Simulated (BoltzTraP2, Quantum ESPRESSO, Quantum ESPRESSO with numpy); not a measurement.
# LiF (Griceite): band edges, effective masses and transport, part 5 of 5

Wanted: the gap, valleys, effective masses and constant-relaxation-time transport of LiF (Griceite).

Quantum ESPRESSO 7.5; DFT LDA, scalar-relativistic, plane waves, PseudoDojo norm-conserving pseudopotentials.

So far, gap (eV): step 7 (effective masses) 8.86.

**8. Boltzmann transport at constant relaxation time**

Boltzmann transport with one relaxation time: doping only moves the chemical potential, and τ drops out of the Seebeck and Hall coefficients.

This step: DFT LDA, scalar-relativistic, plane waves, PseudoDojo norm-conserving pseudopotentials (Quantum ESPRESSO with numpy post-processing).

Numbers from this step:

- hole density-of-states mass at 300 K: 20.1 m_e, all valleys
- electron density-of-states mass at 300 K: 0.907 m_e, all valleys; rough where light
- gap used: 8.863 eV

Rigid bands, constant relaxation time; rows that the mesh does not resolve are left out; x, y and z agree. Transport, by row, the first 40 of 48 rows:

```
T (K)  doping (cm^-3, + holes)  mu - E_VBM (eV)  S x (uV/K)  sigma/tau x (1/(Ω m s))  kappa_e/tau x (W/(m K s))  S² sigma/tau x (W/(m K² s))  R_H, B along z (cm³/C)  Lorenz number (1e-8 V²/K²)  conductivity mass (m_e)  minority/majority carriers  mean S with tau ~ 1/DOS (uV/K)
  300                 -1.00e21            9.239       -28.7                  2.73e19                    1.97e14                      2.26e10                -0.00621                        2.41                     1.03                   1.40e-155                           -15.9
  300                 -3.00e20            9.035       -60.3                  8.78e18                    6.05e13                      3.19e10                 -0.0208                         2.3                    0.963                   1.30e-151                             -38
  300                 -1.00e20            8.941        -115                  3.01e18                    1.88e13                      3.98e10                 -0.0624                        2.09                    0.936                   1.50e-149                           -83.8
  300                 -3.00e19            8.883      -199.4                  9.09e17                    5.28e12                      3.61e10                  -0.208                        1.94                     0.93                   4.50e-148                          -159.9
  300                 -1.00e19            8.847      -287.6                  3.04e17                    1.71e12                      2.51e10                  -0.622                        1.88                    0.928                   5.50e-147                          -243.7
  300                 -3.00e18            8.813      -388.9                  9.12e16                    5.08e11                      1.38e10                   -2.08                        1.86                    0.927                   6.80e-146                          -343.1
  300                 -1.00e18            8.784      -482.9                  3.04e16                    1.69e11                       7.09e9                   -6.23                        1.85                    0.927                   6.30e-145                          -436.5
  300                 -1.00e17            8.724        -681                  3.04e15                    1.68e10                       1.41e9                   -62.3                        1.85                    0.927                   6.40e-143                          -634.3
  300                  1.00e17           0.2593        1047                  8.52e14                     4.22e9                       9.34e8                    38.6                        1.65                     3.31                   6.40e-143                            1023
  300                  1.00e18           0.1998       848.6                  8.52e15                    4.22e10                       6.14e9                    3.86                        1.65                     3.31                   6.40e-145                           824.4
  300                  3.00e18           0.1713         754                  2.56e16                    1.27e11                      1.45e10                    1.29                        1.65                     3.31                   7.10e-146                           729.7
  300                  1.00e19           0.1402       650.2                  8.52e16                    4.23e11                      3.60e10                   0.386                        1.65                     3.31                   6.40e-147                             626
  300                  3.00e19           0.1117       555.6                  2.56e17                    1.27e12                      7.89e10                   0.129                        1.65                     3.31                   7.00e-148                           531.5
  300                  1.00e20           0.0802       452.1                  8.51e17                    4.24e12                      1.74e11                  0.0386                        1.66                     3.31                   6.30e-149                             428
  300                  3.00e20           0.0508         358                  2.55e18                    1.28e13                      3.26e11                  0.0128                        1.67                     3.32                   6.70e-150                           334.3
  300                  1.00e21           0.0161       256.3                  8.42e18                    4.35e13                      5.53e11                 0.00381                        1.72                     3.35                   5.20e-151                           233.6
  600                 -1.00e21            9.233       -56.4                  2.72e19                    3.75e14                      8.63e10                 -0.0062                         2.3                     1.04                    1.50e-77                           -32.2
  600                 -3.00e20            9.022      -112.1                  8.66e18                    1.10e14                      1.09e11                 -0.0208                        2.11                    0.976                    2.90e-75                           -77.5
  600                 -1.00e20            8.914      -186.7                  2.95e18                    3.45e13                      1.03e11                 -0.0624                        1.95                    0.954                    7.10e-74                          -145.9
  600                 -3.00e19            8.833      -282.6                  8.93e17                    1.00e13                      7.13e10                  -0.208                        1.87                    0.947                    1.10e-72                          -238.1
  600                 -1.00e19            8.771      -374.8                  2.98e17                    3.30e12                      4.19e10                  -0.623                        1.84                    0.945                    1.10e-71                            -329
  600                 -3.00e18            8.706      -477.7                  8.95e16                    9.85e11                      2.04e10                   -2.08                        1.83                    0.944                    1.30e-70                          -431.4
  600                 -1.00e18            8.649      -572.2                  2.98e16                    3.28e11                       9.77e9                   -6.23                        1.83                    0.944                    1.20e-69                          -525.6
  600                 -1.00e17             8.53      -770.5                  2.98e15                    3.28e10                       1.77e9                   -62.3                        1.83                    0.944                    1.20e-67                          -723.9
  600                  1.00e17           0.5626        1127                  8.13e14                     8.29e9                       1.03e9                    36.2                         1.7                     3.46                    1.20e-67                               -
  600                  1.00e18           0.4435         929                  8.13e15                    8.29e10                       7.02e9                    3.62                         1.7                     3.46                    1.20e-69                           897.9
  600                  3.00e18           0.3867       834.3                  2.44e16                    2.49e11                      1.70e10                    1.21                         1.7                     3.46                    1.30e-70                           803.2
  600                  1.00e19           0.3245       730.5                  8.13e16                    8.29e11                      4.34e10                   0.362                         1.7                     3.46                    1.20e-71                           699.5
  600                  3.00e19           0.2676       635.9                  2.44e17                    2.49e12                      9.87e10                   0.121                         1.7                     3.46                    1.30e-72                           604.8
  600                  1.00e20            0.205       532.2                  8.13e17                    8.30e12                      2.30e11                  0.0361                         1.7                     3.47                    1.20e-73                           501.2
  600                  3.00e20           0.1474       437.8                  2.44e18                    2.49e13                      4.67e11                   0.012                        1.71                     3.47                    1.30e-74                           406.8
  600                  1.00e21           0.0822       335.1                  8.10e18                    8.38e13                      9.10e11                 0.00359                        1.72                     3.48                    1.10e-75                             304
  900                 -1.00e21            9.222       -82.4                  2.68e19                    5.31e14                      1.82e11                -0.00619                         2.2                     1.05                    2.10e-51                           -49.4
  900                 -3.00e20                9      -152.7                  8.51e18                    1.54e14                      1.98e11                 -0.0208                        2.01                    0.993                    1.20e-49                          -111.3
  900                 -1.00e20            8.872        -235                  2.89e18                    4.94e13                      1.60e11                 -0.0623                         1.9                    0.974                    1.90e-48                          -189.5
  900                 -3.00e19            8.764      -334.1                  8.73e17                    1.46e13                      9.75e10                  -0.208                        1.85                    0.968                    2.50e-47                          -286.6
  900                 -1.00e19            8.674      -427.4                  2.92e17                    4.83e12                      5.33e10                  -0.623                        1.84                    0.966                    2.40e-46                          -379.3
  900                 -3.00e18            8.579      -530.7                  8.76e16                    1.45e12                      2.47e10                   -2.08                        1.83                    0.965                    2.70e-45                          -482.3
  900                 -1.00e18            8.493      -625.2                  2.92e16                    4.81e11                      1.14e10                   -6.23                        1.83                    0.965                    2.50e-44                          -576.8
  900                 -1.00e17            8.314      -823.6                  2.92e15                    4.81e10                       1.98e9                   -62.3                        1.83                    0.965                    2.50e-42                          -775.1
```

Mean of the diagonal. Seebeck coefficient against p-type doping:

```
p-type doping (cm^-3)  300 K (μV/K)  600 K (μV/K)  900 K (μV/K)
               1.0e17          1047          1127          1172
               1.0e18           849           929           974
               3.0e18           754           834           879
               1.0e19           650           730           776
               3.0e19           556           636           681
               1.0e20           452           532           577
               3.0e20           358           438           483
               1.0e21           256           335           379
```

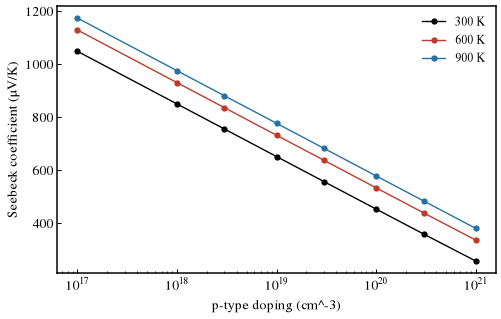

Seebeck coefficient against p-type doping.

The density of states has structure finer than the step of the table below, so its rows give means over 1 eV, whole bins alone (the curve runs from -1.5 to 10.3 eV). Peaks (eV: height): -0.3: 3.72.

Table of density of states by energy, zero at the valence-band maximum; means over each step:

```
energy (eV)  density of states (states/eV/cell)
         -1                                2.37
          0                                1.49
          1                                   0
          2                                   0
          3                                   0
          4                                   0
          5                                   0
          6                                   0
          7                                   0
          8                                   0
          9                              0.0384
```

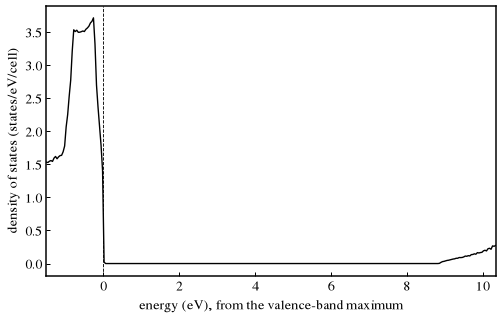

Density of states against energy.

Settings: bands on 24×24×24 points, 2526 star functions (5 a point), sums on 120×120×120; no shift of the gap.

The thermal density-of-states mass of electrons, 0.91 mₑ, agrees with 0.90 mₑ from the curvature and the valley count.

**9. Summary of results**

```
gap                                                      : 8.863 eV, indirect
valence-band maximum                                     : Γ–K at 0.14
conduction-band minimum                                  : Γ
electron masses (mₑ)                                     : 0.903, 0.903, 0.903
hole valleys                                             : 12
hole masses along [100], from the top branch down (mₑ)   : 3.76
hole masses along [111], from the top branch down (mₑ)   : 1.55
Seebeck coefficient at 300 K, n-type 1e19 cm⁻³ (x, y, z) : -288, -288, -288 µV/K
Seebeck coefficient at 300 K, p-type 1e19 cm⁻³ (x, y, z) : 650, 650, 650 µV/K
```

In words: LiF (Griceite) has an indirect gap of 8.86 eV at this level, from Γ–K at 0.14 to Γ, with conductivity masses of 0.90 mₑ (from the curvature) for electrons and 3.3 mₑ (thermal average) for holes. The conduction valley is nearly isotropic. At 1e20 cm⁻³ and 300 K the power factor over τ is larger for holes, by a factor of 4.4; equal relaxation times are assumed, which favours heavy bands. Between 1e17 and 1e18 cm⁻³ the Seebeck coefficient of holes falls by 198 µV/K, the (k/e) ln 10 = 198 µV/K a decade of a non-degenerate gas. Holes in wide-gap halides tend to trap themselves and hop, and such crystals are hard to dope, so the p-type rows are formal. Semilocal functionals usually give gaps that are too small, and light masses that are too light along with them.

Measured cost of this study's runs, whether or not they are used above (Quantum ESPRESSO's pw.x, LDA, LiF, 2 atoms, cutoff 84 Ry), all on 8 MPI ranks of Arm Neoverse V2, shared host:

| run | k-mesh | dense mesh | runs | wall time |
| --- | --- | --- | --- | --- |
| SCF | 8×8×8 | – | 1 | 1.1 s |
| SCF | 10×10×10 | – | 1 | 1.4 s |
| states at fixed density | 24×24×24 | 24×24×24 | 1 | 4.6 s |
| bands at fixed density | – | – | 3 | 0.91 to 1.6 s each |

Each time is that of one step. Some steps read the files of earlier runs, which need not all be listed here.

[Launcher and loader lines and one remark on files are left out of these logs.]

[Logs are printed without paths, hosts, clocks, repeated set-up lines and the standing remarks that a program may print on its own settings, such as how far it seeks lower states.]

[Hosts, paths, dates, database ids (printed as entryN), source tags and the programs' standing remarks are cut or masked in the printed files.]
